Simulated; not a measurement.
## Sr2Ta2O7 (Cmcm): a many-body input that goes wrong, and its mend

What is wrong with this input for Sr2Ta2O7 (Cmcm)?

Program: an electronic-structure code. Level of theory: G0W0 on LDA, plane waves, PAW. Results are calculated unless marked as measured.

## 1. The structure

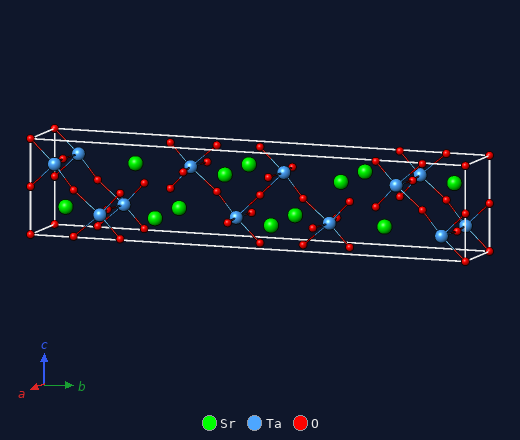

The starting structure, seen slightly off an axis (strontium green, tantalum blue, oxygen red). This picture shows the conventional cell, with its axes. Some periodic images of atoms are drawn too.

The cell and positions are those that the Materials Project relaxed with its own functionals (PBE, PBE+U or r2SCAN), kept fixed. Spin-orbit coupling is left out unless a step names it. The default PAW set here is soft_2. Its files were made with PBE.

## 2. First try

Input file input.yaml:

```yaml
crystal:
  lattice:
    - [1.98040119, -13.6865885, 0.0]
    - [1.98040119, 13.6865885, 0.0]
    - [0.0, 0.0, 5.7114251]
  atoms:
    - { symbol: Sr, position: [0.28630084, 0.71369916, 0.75] }
    - { symbol: Sr, position: [0.71369916, 0.28630084, 0.25] }
    - { symbol: Sr, position: [0.44684556, 0.55315444, 0.25] }
    - { symbol: Sr, position: [0.55315444, 0.44684556, 0.75] }
    - { symbol: Ta, position: [0.84052799, 0.15947201, 0.25] }
    - { symbol: Ta, position: [0.15947201, 0.84052799, 0.75] }
    - { symbol: Ta, position: [0.94508996, 0.05491004, 0.75] }
    - { symbol: Ta, position: [0.05491004, 0.94508996, 0.25] }
    - { symbol: O, position: [0.0, 0.0, 0.0] }
    - { symbol: O, position: [0.0, 0.0, 0.5] }
    - { symbol: O, position: [0.54672489, 0.45327511, 0.25] }
    - { symbol: O, position: [0.45327511, 0.54672489, 0.75] }
    - { symbol: O, position: [0.90089705, 0.09910295, 0.0081092] }
    - { symbol: O, position: [0.09910295, 0.90089705, 0.9918908] }
    - { symbol: O, position: [0.09910295, 0.90089705, 0.5081092] }
    - { symbol: O, position: [0.90089705, 0.09910295, 0.4918908] }
    - { symbol: O, position: [0.79384552, 0.20615448, 0.48829209] }
    - { symbol: O, position: [0.20615448, 0.79384552, 0.51170791] }
    - { symbol: O, position: [0.20615448, 0.79384552, 0.98829209] }
    - { symbol: O, position: [0.79384552, 0.20615448, 0.01170791] }
    - { symbol: O, position: [0.35098329, 0.64901671, 0.25] }
    - { symbol: O, position: [0.64901671, 0.35098329, 0.75] }
kpoints:
  mp_grid: { grid: [4, 4, 2] }
hamiltonian:
  xc: lda
scf:
  occupations: { method: fixed }
gw:
  n_empty_bands: 4
  ecut_chi: 40
  qp_bands: [v4, c4]
  qp_kpoints: band_edges
  screening: { model: contour_deformation }
```

The run is started by

```bash
> dft run input.yaml --threads 24 --pin off --max-ram 82944MiB --backend cuda --events-out ev --progress --plain --runs-dir out --devices 1 --max-vram 78GiB
```

Numbers of over 12 decimals in the logs are rounded to 6 here.

Log:

```text
GPUs: using 1 of 1 available (devices: 1).
Engine: dft, aarch64-unknown-linux-gnu
Pseudopotentials: kind: paw
Pseudopotential: Sr, paw, valence charge 10, recommended cutoff 420 eV (normal), Sr.paw
Pseudopotential: Ta, paw, valence charge 13, recommended cutoff 420 eV (normal), Ta.paw
Pseudopotential: O, paw, valence charge 6, recommended cutoff 420 eV (normal), O.paw
Functional definition: SPW92
  exchange = slater_x
  correlation = pw_c
[...]
Crystal: 22 atoms, lattice volume = 309.616 Å³
Basis set: ecut = 420 eV, 6073 PW (Γ)
Bands: 110, of which v1, the nominal top of the filled ones, is band 88 counted from 1 (87 counted from 0)
Symmetry: 8 space group operations
Space group: Cmcm (ITA 63), of the structure as read, at distance tolerance 6.8e-5 Å
k-points: 14 of 32
Non-local potential: Sr, projectors of the file, l = 0: 3, l = 1: 2, l = 2: 2
Non-local potential: Ta, projectors of the file, l = 0: 3, l = 1: 2, l = 2: 2, l = 3: 1
Non-local potential: O, projectors of the file, l = 0: 2, l = 1: 2, l = 2: 1
PAW form: soft (Blöchl's): semilocal exchange-correlation on the pseudo side does not see the compensation charge
PAW frozen core: Sr, regenerated for the run's functional, and the local potential with it (the file was generated under x = pbe(κ = 0.804, μ = 0.219515), c = pbe(β = 0.066725))
PAW frozen core: Ta, regenerated for the run's functional, and the local potential with it (the file was generated under x = pbe(κ = 0.804, μ = 0.219515), c = pbe(β = 0.066725))
PAW frozen core: O, regenerated for the run's functional, and the local potential with it (the file was generated under x = pbe(κ = 0.804, μ = 0.219515), c = pbe(β = 0.066725))
PAW one-centre angular grid: Sr, 110 points (default); XC on 64 Gauss nodes
PAW one-centre angular grid: Ta, 590 points (default); XC on 64 Gauss nodes
PAW one-centre angular grid: O, 110 points (default); XC on 64 Gauss nodes
Initial density: superposition of atomic densities (neutral atoms: chi_scale 0, normalization atom), corrected by the library's trained network
Initial wavefunctions: pseudopotential atomic-orbital guess
[...]
Functional: x = slater, c = lda
SCF iter   1: F=—  HF=-60315.439133 eV  |F-HF|=—  |Δ(HF+E_count)|=         —  Δρ=1.89e-2  dr2=1.15e0  ethr=1.77e-3  ⟨swp⟩=5.1  Hψ=6165  notcnv=0  defer=275
preconditioner: auto → Resta (q_TF=auto, 2.483 Å⁻¹)  ε∞=4.6  [insulator: Δε(μ)=2.575 eV  Ē_g=13.037 eV  n_scr=78 (ndim 8)  ℏωp=24.6 eV  f_vac=0.075  ε∞_Penn≈4.6]
SCF iter   2: F=—  HF=-60315.211738 eV  |F-HF|=—  |Δ(HF+E_count)|=   2.27e-1  Δρ=7.06e-3  dr2=8.98e-2  ethr=6.54e-4  ⟨swp⟩=2.4  Hψ=2483  notcnv=0  defer=273
SCF iter   3: F=—  HF=-60315.190000 eV  |F-HF|=—  |Δ(HF+E_count)|=   2.17e-2  Δρ=2.26e-3  dr2=1.02e-2  ethr=5.10e-5  ⟨swp⟩=2.2  Hψ=2260  notcnv=0  defer=279
SCF iter   4: F=—  HF=-60315.187737 eV  |F-HF|=—  |Δ(HF+E_count)|=   2.26e-3  Δρ=1.03e-3  dr2=2.83e-3  ethr=5.81e-6  ⟨swp⟩=2.9  Hψ=1946  notcnv=0  defer=280
SCF iter   5: F=—  HF=-60315.187160 eV  |F-HF|=—  |Δ(HF+E_count)|=   5.76e-4  Δρ=1.87e-4  dr2=1.22e-4  ethr=1.61e-6  ⟨swp⟩=2.0  Hψ=2202  notcnv=0  defer=280
SCF iter   6: F=—  HF=-60315.187177 eV  |F-HF|=—  |Δ(HF+E_count)|=   1.64e-5  Δρ=8.73e-5  dr2=3.12e-5  ethr=6.93e-8  ⟨swp⟩=2.0  Hψ=1989  notcnv=0  defer=247
SCF iter   7: F=—  HF=-60315.187178 eV  |F-HF|=—  |Δ(HF+E_count)|=   1.60e-6  Δρ=5.02e-5  dr2=8.47e-6  ethr=1.77e-8  ⟨swp⟩=2.0  Hψ=2404  notcnv=0  defer=232
SCF iter   8: F=—  HF=-60315.187177 eV  |F-HF|=—  |Δ(HF+E_count)|=   8.80e-7  Δρ=1.98e-5  dr2=1.62e-6  ethr=4.81e-9  ⟨swp⟩=2.0  Hψ=2206  notcnv=0  defer=232
SCF iter   9: F=-60315.187178 eV  HF=-60315.187178 eV  |F-HF|=2.01e-8  |Δ(HF+E_count)|=   1.96e-7  Δρ=4.56e-6  dr2=9.57e-8  ethr=5.68e-11  ⟨swp⟩=15.9  Hψ=9473  notcnv=0
SCF 1 converged in 9 iterations: F = -60315.187178 eV  dr2 = 9.57e-8
[...]
NSCF: frozen V_eff on 14 k-points
[...]
SCF converged after 9 iterations
[...]
7    85      7.6414   -25.6699     3.0247   -20.7430  0.7715     5.5755     5.7392  root ?
     7    86      7.6414   -25.6699     3.0247   -20.7430  0.7715     5.5755     5.7392  root ?
     7    87      7.7911   -25.7787     3.1692   -20.8591  0.7626     5.9100     6.0406  root ?
     7    88      7.7911   -25.7787     3.1692   -20.8591  0.7626     5.9100     6.0406  root ?
     7    89     12.9254   -14.7534    -2.2844   -20.8955  0.8516    17.4667    16.7830  root ?
     7    90     12.9254   -14.7534    -2.2844   -20.8955  0.8516    17.4667    16.7830  root ?
     7    91     13.0911   -14.6939    -2.2211   -20.9548  0.8594    17.8214    17.1310  root ?
     7    92     13.0911   -14.6939    -2.2211   -20.9548  0.8594    17.8214    17.1310  root ?
     8    85      7.3902   -26.0307     2.9526   -21.1140  0.7785     5.2533     5.4261  root ?
     8    86      7.4784   -25.4106     3.0401   -20.4072  0.7696     5.3249     5.5152  root ?
     8    87      7.6567   -25.6638     2.9623   -20.6419  0.7770     5.3831     5.5970  root ?
     8    88      7.9298   -25.8723     3.0455   -20.8515  0.7749     5.7769     5.9545  root ?
     8    89     11.4437   -13.3073    -1.8771   -18.9830  0.8570    15.6487    15.2423  root ?
     8    90     11.7869   -13.8718    -2.4395   -19.7402  0.8238    15.6752    15.2158  root ?
[...]
13    88      7.3215   -25.2916     3.0950   -20.2756  0.7663     5.2160     5.4005  root ?
    13    89     11.2291   -14.0001    -2.0785   -19.5361  0.8361    15.0643    14.6866  root ?
    13    90     11.2291   -14.0001    -2.0785   -19.5361  0.8361    15.0643    14.6866  root ?
    13    91     11.7532   -13.9070    -2.1134   -19.6788  0.8516    15.9397    15.4116  root ?
    13    92     11.7532   -13.9070    -2.1134   -19.6788  0.8516    15.9397    15.4116  root ?
```

Elapsed: 9 s, on 1 × NVIDIA GB200 (shared by 2 runs) with 24 threads of Arm Neoverse V2, shared host; peak memory 1.5 GiB.

In the SCF lines HF is the Harris–Foulkes energy and dr2 the Hartree energy of the density residual, in eV; the loop may stop once dr2 is under the threshold and the program's other checks hold. Hψ counts applications of the Hamiltonian.

Q: What is the fault?

The run ended normally, though the input holds a fault or crude settings.

The fault: four empty bands in G0W0. The sums over empty states are cut off almost at the gap, so screening and correlation are far from complete.

It printed a gap of 8.34 eV, which is an artefact of the settings.

## 3. A better input

Now the one-shot GW correction: screening in the RPA, then the self-energy of the levels asked for.

input.yaml, as its differences from that of step 2:

```diff
@@ -35,4 +35,4 @@
 gw:
-  n_empty_bands: 4
-  ecut_chi: 40
+  n_empty_bands: 429
+  ecut_chi: 72
   qp_bands: [v4, c4]
```

Log:

```text
GPUs: using 1 of 1 available (devices: 1).
[...]
Crystal: 22 atoms, lattice volume = 309.616 Å³
Basis set: ecut = 420 eV, 6073 PW (Γ)
Bands: 110, of which v1, the nominal top of the filled ones, is band 88 counted from 1 (87 counted from 0)
[... 1 set-up line as in the run before ...]
[...]
k-points: 14 of 32
[...]
SCF iter   1: F=—  HF=-60315.439133 eV  |F-HF|=—  |Δ(HF+E_count)|=         —  Δρ=1.89e-2  dr2=1.15e0  ethr=1.77e-3  ⟨swp⟩=5.1  Hψ=6165  notcnv=0  defer=275
[...]
SCF iter   9: F=-60315.187178 eV  HF=-60315.187178 eV  |F-HF|=2.01e-8  |Δ(HF+E_count)|=   1.96e-7  Δρ=4.56e-6  dr2=9.57e-8  ethr=5.68e-11  ⟨swp⟩=15.9  Hψ=9473  notcnv=0
SCF 1 converged in 9 iterations: F = -60315.187178 eV  dr2 = 9.57e-8
[...]
NSCF: frozen V_eff on 14 k-points
[...]
SCF converged after 9 iterations
[...]
6    92     13.0306   -14.0123    -4.6761   -20.3447  0.7820    14.7349    14.6869  root
     7    85      7.6414   -25.6699     4.7028   -20.7430  0.7494     7.4165     7.4172  root
     7    86      7.6414   -25.6699     4.7028   -20.7430  0.7494     7.4165     7.4172  root
     7    87      7.7911   -25.7787     4.7402   -20.8591  0.7499     7.6111     7.6116  root
     7    88      7.7911   -25.7787     4.7402   -20.8591  0.7499     7.6111     7.6116  root
     7    89     12.9254   -14.7534    -4.4872   -20.8955  0.7817    14.6245    14.5803  root
     7    90     12.9254   -14.7534    -4.4872   -20.8955  0.7817    14.6245    14.5803  root
     7    91     13.0911   -14.6939    -4.5757   -20.9548  0.7798    14.8258    14.7763  root
[...]
13    89     11.2291   -14.0001    -4.0226   -19.5361  0.7997    12.7693    12.7425  root
    13    90     11.2291   -14.0001    -4.0226   -19.5361  0.7997    12.7693    12.7425  root
    13    91     11.7532   -13.9070    -4.2045   -19.6788  0.7960    13.3523    13.3206  root
    13    92     11.7532   -13.9070    -4.2045   -19.6788  0.7960    13.3523    13.3206  root
```

The job ended after 46 s (1 × NVIDIA GB200 (shared by 2 runs) with 24 threads; peak memory 2.8 GiB; 2.2 min of CPU time).

Numbers from this step:

```yaml
bands_summed: 517
rpa_eps_infinity_on_this_mesh_eigenvalues: 4.158, 4.501, 4.749
plane_waves_in_the_screening_matrix: 427
q_points_in_the_mesh: 32
g0w0_gap_on_the_mesh: 4.592 eV
k_of_the_valence_top: 0, 0, 0
k_of_the_conduction_bottom: 0, 0, 0
starting_gap_on_the_mesh: 2.893 eV
z_at_the_valence_top: 0.7503
z_at_the_conduction_bottom: 0.8058
least_direct_g0w0_gap_on_the_computed_points: 4.592 eV
```

The gap on the mesh goes from 2.89 eV to 4.59 eV, a correction of +1.70 eV. Between the two edge states, bare exchange in place of the xc potential would open the gap by 10.47 eV, and correlation takes back 8.78 eV.

## 4. What came out

| Item | Value |
| --- | --- |
| first try | converged after 9 s |
| better run | G0W0 gap on the mesh 4.59 eV (4×4×2 mesh, 429 empty bands, screening to 72 eV) |

**Reading.** The second run differs in: empty bands and screening cutoff (eV). Bands and cutoff are finite, so the gap is not at the basis limit. The miss can reach some tenths of an eV and take either sign; the mesh is an error of its own. The 4×4×2 mesh is coarse for this cell (its supercell is 11 Å along the shortest edge). The RPA ε∞ on it, from the LDA start, is 4.16, 4.50 and 4.75; such meshes misread the long-range screening, most where the gap is narrow. The many-body steps are scalar-relativistic: spin-orbit coupling is not in them.

[Paths, hosts, dates, memory and timing lines, banners, echoed tables and standing remarks are left out of the program output.]

[Logs are printed without paths, hosts, clocks, repeated set-up lines and the standing remarks that a program may print on its own settings, such as how far it seeks lower states.]

[Runs of the session that timed out or met a known fault of the program may be left out.]

[Cells called generated may have been cut or substituted from an entry of the Crystallography Open Database or the Materials Project.]

[Hosts, paths, dates, database ids (printed as entryN), source tags and the programs' standing remarks are cut or masked in the printed files.]
